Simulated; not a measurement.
**CdTe: single-point calculation**

CdTe (F-43m, 2 atoms in the cell), computed with DFT LDA, scalar-relativistic, plane waves, PAW, no spin polarisation.

The structure derives from an entry of the Crystallography Open Database. It belongs to a series of runs on one base structure; here: volume × 0.98, shape and atoms relaxed. Figures and captions count atoms from 1; the log counts them from 0 in places.

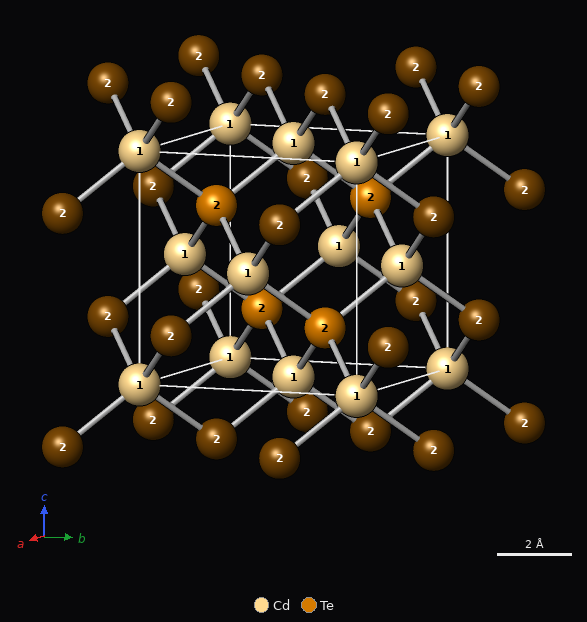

Figure 1. The structure (ball-and-stick view of the cell 4 times as large as that of the calculation, set on its symmetry axes, seen slightly off an axis; neighbours outside the cell are drawn fainter; atoms are numbered from 1 in the order of the input). Near neighbours in the crystal (not all of them lie inside the picture): Cd has 4 Te at 2.76 Å; Te has 4 Cd at 2.76 Å.

Input file:
```yaml
crystal:
  lattice:
    - [0.0, 3.1828334181, 3.1828334181]
    - [3.1828334181, 0.0, 3.1828334181]
    - [3.1828334181, 3.1828334181, 0.0]
  atoms:
    - { symbol: Cd, position: [0.0, 0.0, 0.0] }
    - { symbol: Te, position: [0.75, 0.75, 0.75] }
basis:
  ecutwfc: 420
kpoints:
  mp_grid: { grid: [8, 8, 8] }
hamiltonian:
  xc: lda
scf:
  occupations: { method: fixed }
output:
  forces: true
  stress: true
  eigenvalues: true
  write_density: true
  write_potential: true
  elf: true
  volumetric_format: npy
```

Hardware: 1 thread of AMD EPYC (Zen 3), 189 GiB of memory available, shared host.

Run as:
```bash
dft run input.yaml --threads 1 --pin off --max-ram 3072MiB --backend cpu --events-out ev --progress --plain --runs-dir out
```

What the program printed:
```
Engine: dft, x86_64-unknown-linux-gnu
Pseudopotentials: kind: paw
Pseudopotential: Cd, paw, valence charge 20, recommended cutoff 420 eV (normal), Cd.paw
Pseudopotential: Te, paw, valence charge 16, recommended cutoff 420 eV (normal), Te.paw
Functional definition: SPW92
  exchange = slater_x
  correlation = pw_c
Crystal: 2 atoms, lattice volume = 64.487 Å³
Basis set: ecut = 420 eV, 1243 PW (Γ)
Bands: 22, of which v1, the nominal top of the filled ones, is band 18 counted from 1 (17 counted from 0)
Symmetry: 24 space group operations
Space group: F-43m (ITA 216), of the structure as read, at distance tolerance 4.0e-5 Å
k-points: 29 of 512 (time reversal used)
Non-local potential: Cd, projectors of the file, l = 0: 3, l = 1: 2, l = 2: 2, l = 3: 1
Non-local potential: Te, projectors of the file, l = 0: 2, l = 1: 2, l = 2: 2, l = 3: 2
PAW form: soft (Blöchl's): semilocal exchange-correlation on the pseudo side does not see the compensation charge
PAW frozen core: Cd, regenerated for the run's functional, and the local potential with it (the file was generated under x = pbe(κ = 0.804, μ = 0.2195149727645171), c = pbe(β = 0.06672455060314922))
PAW frozen core: Te, regenerated for the run's functional, and the local potential with it (the file was generated under x = pbe(κ = 0.804, μ = 0.2195149727645171), c = pbe(β = 0.06672455060314922))
PAW one-centre angular grid: Cd, 590 points (default); XC on 64 Gauss nodes
PAW one-centre angular grid: Te, 590 points (default); XC on 64 Gauss nodes
Initial density: superposition of atomic densities (neutral atoms: chi_scale 0, normalization atom), corrected by the library's trained network
Initial wavefunctions: pseudopotential atomic-orbital guess
Functional: x = slater, c = lda
SCF iter   1: F=—  HF=-14945.814019 eV  |F-HF|=—  |Δ(HF+E_count)|=         —  Δρ=6.59e-3  dr2=2.05e-2  ethr=1.77e-3  ⟨swp⟩=4.8  Hψ=2473  notcnv=0  defer=54
preconditioner: auto → none  [insulator: Δε(μ)=0.637 eV  Ē_g=11.477 eV  n_scr=14 (ndim 8)  ℏωp=19.6 eV  f_vac=0.175  ε∞_Penn≈3.9]
SCF iter   2: F=—  HF=-14945.807049 eV  |F-HF|=—  |Δ(HF+E_count)|=   6.97e-3  Δρ=2.15e-3  dr2=1.30e-3  ethr=5.69e-5  ⟨swp⟩=3.1  Hψ=1458  notcnv=0  defer=54
SCF iter   3: F=—  HF=-14945.806954 eV  |F-HF|=—  |Δ(HF+E_count)|=   9.46e-5  Δρ=1.04e-3  dr2=3.08e-4  ethr=3.61e-6  ⟨swp⟩=2.0  Hψ=933  notcnv=0  defer=53
SCF iter   4: F=—  HF=-14945.806954 eV  |F-HF|=—  |Δ(HF+E_count)|=   1.22e-7  Δρ=3.09e-4  dr2=5.75e-5  ethr=8.57e-7  ⟨swp⟩=2.0  Hψ=899  notcnv=0  defer=53
SCF iter   5: F=—  HF=-14945.806933 eV  |F-HF|=—  |Δ(HF+E_count)|=   2.09e-5  Δρ=2.15e-5  dr2=2.65e-7  ethr=1.60e-7  ⟨swp⟩=2.0  Hψ=878  notcnv=0  defer=25
SCF iter   6: F=-14945.806933 eV  HF=-14945.806933 eV  |F-HF|=3.20e-8  |Δ(HF+E_count)|=   6.26e-8  Δρ=8.84e-6  dr2=3.32e-8  ethr=2.78e-10  ⟨swp⟩=12.1  Hψ=5185  notcnv=0
SCF 1 converged in 6 iterations: F = -14945.806933 eV  dr2 = 3.32e-8
  greatest PAW one-centre occupation: 1.000 electrons in one spin orbital (limit 2), on the Cd atom at site 0 (counted from 0), in its partial waves of l = 0
```

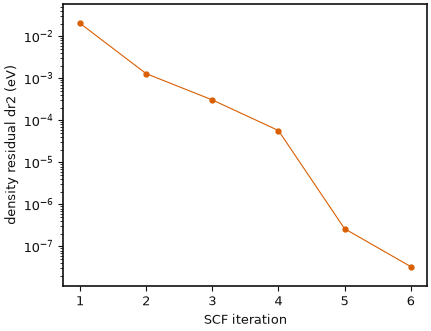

Figure 2. Convergence of the self-consistent field: density residual dr2 against the SCF iteration. The residual falls at every step.

```
SCF converged after 6 iterations
Free energy (F): -14945.806933 eV
Harris-Foulkes:  -14945.806933 eV  (|F-HF|=3.20e-8)
Internal energy: -14945.806933 eV  (E = F + TS)
E sigma→0 (E₀):  -14945.806933 eV
Fermi energy:    7.927765 eV
--- Per-component energies (eV) ---
  E_band       = -777.258426
  E_kinetic    = 688.050236
  E_local      = -5313.009955  (includes V_loc(G=0)·N_el)
  E_nonlocal   = -263.931173
  E_hartree    = 2681.381586
  E_xc         = -299.844848
  E_vxc        = -326.914088  (∫ρ·V_xc dr)
  E_paw        = -8457.610001  (= ΣΔE_a)
  E_vpaw       = -924.223925  (= ΣTr[D̂ρ^β])
  E_aug_tail   = -0.000207  (compensation charges beyond the density's cutoff)
  E_ewald      = -3982.287800
  E_core_change = 1.445230  (= ΣΔE_core)
  E_smearing   = -0.000000  (= −TS)
  E_closure    = -0.000000  (closes the sum)
  Σ components = -14945.806933   (vs F -14945.806933, Δ=0.00e0)
--- Forces (eV/Å), atoms counted from 1 ---
  atom   1  Cd    -0.00000000     0.00000000     0.00000000
  atom   2  Te     0.00000000    -0.00000000    -0.00000000
  max |Σ_I F_I| component: 1.43e-16 eV/Å
--- Stress (GPa, compression-positive) ---
        0.979681       0.000000      -0.000000
       -0.000000       0.979681       0.000000
       -0.000000       0.000000       0.979681
  P = ⅓ Tr σ = 0.9797 GPa (9.797 kbar)
--- Band table (eV; the first three rows and the last of 29) ---
  k-point 0: bands = ["-94.1086", "-55.2507", "-55.2507", "-55.2507", "-28.1727", "-28.1727", "-28.1727", "-28.1617", "-28.1617", "-3.6688", "-0.5402", "-0.5402", "-0.5402", "-0.2339", "-0.2339", "7.9278", "7.9278", "7.9278", "8.6024", "12.4266", "12.4266", "12.4266"]
  k-point 1: bands = ["-94.1086", "-55.2507", "-55.2507", "-55.2507", "-28.1727", "-28.1726", "-28.1726", "-28.1617", "-28.1617", "-3.6020", "-0.5271", "-0.5271", "-0.4941", "-0.2351", "-0.2351", "6.5968", "7.7717", "7.7717", "9.5304", "12.4060", "12.6561", "12.6561"]
  k-point 2: bands = ["-94.1086", "-55.2508", "-55.2507", "-55.2507", "-28.1728", "-28.1725", "-28.1725", "-28.1616", "-28.1616", "-3.4389", "-0.4980", "-0.4980", "-0.3324", "-0.2349", "-0.2349", "4.9877", "7.4452", "7.4452", "9.8262", "13.0147", "13.0147", "13.2396"]
  k-point 28: bands = ["-94.1086", "-55.2508", "-55.2508", "-55.2507", "-28.1727", "-28.1726", "-28.1719", "-28.1617", "-28.1613", "-3.0703", "-0.3936", "-0.3934", "-0.2691", "-0.2368", "0.4007", "3.4045", "5.3582", "5.4600", "12.2676", "12.4815", "13.4194", "14.0996"]
```

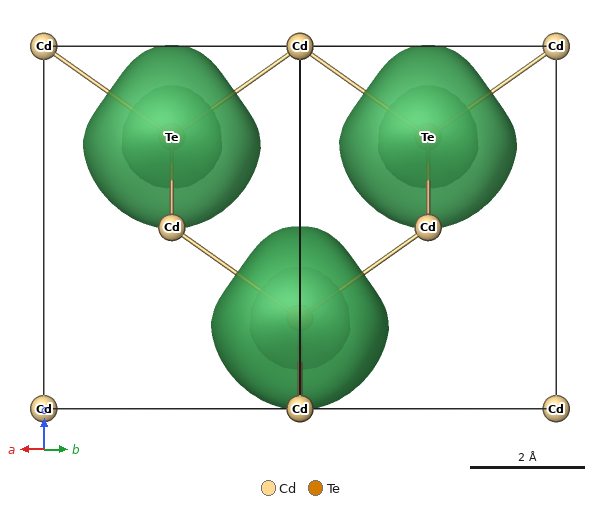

Figure 3. Isosurface of the electron localisation function at 0.5 (green), seen along [110]. Only the valence region is drawn (cores and ρ < 0.01 e/Å³ removed). Sticks mark near contacts. The outline is the cell set on symmetry axes. Profiles from the grid: Cd–Te (2.76 Å): the ELF peaks at about 0.65 in the valence shell of Te, 1.2 Å from its nucleus, and drops to about 0.20 between the two atoms. In a PAW calculation such maps are meaningful between the atoms, not at the nuclei.

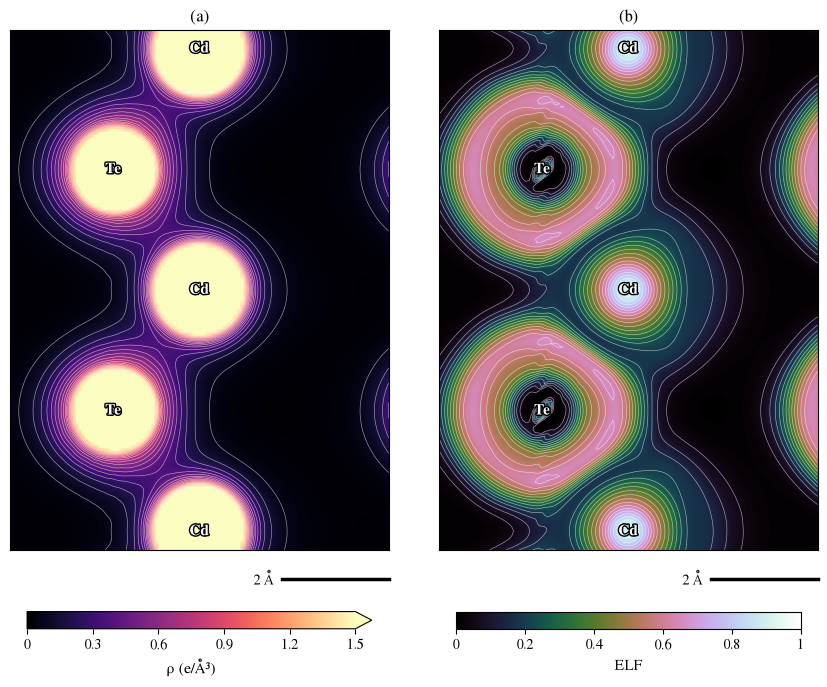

Figure 4. (a) valence charge density (pseudo); (b) electron localisation function on the (110) plane of the conventional cell. Atoms in the plane: Cd and Te. Cd–Te (2.76 Å): ρ at the midpoint is about 0.38 e/Å³; the ELF peaks at about 0.65 in the valence shell of Te, 1.2 Å from its nucleus, and drops to about 0.20 between the two atoms. Away from the nuclei the density in this plane falls to 0.008 e/Å³ at its lowest. The strong features right at Cd lie inside the PAW spheres (semicore, d or f shells) and say nothing about bonding.

Key numbers:

- outcome: converged
- space group (tolerance 0.01 Å): F-43m (216)
- electrons treated: 36
- free energy: −14945.8069 eV
- Fermi energy: 7.928 eV
- gap on the k-point mesh: 0.67 eV
- pressure: 0.98 GPa
- largest force (length of the vector): under 0.001 eV/Å
- wall time: 9.2 s
- peak memory: 0.37 GiB
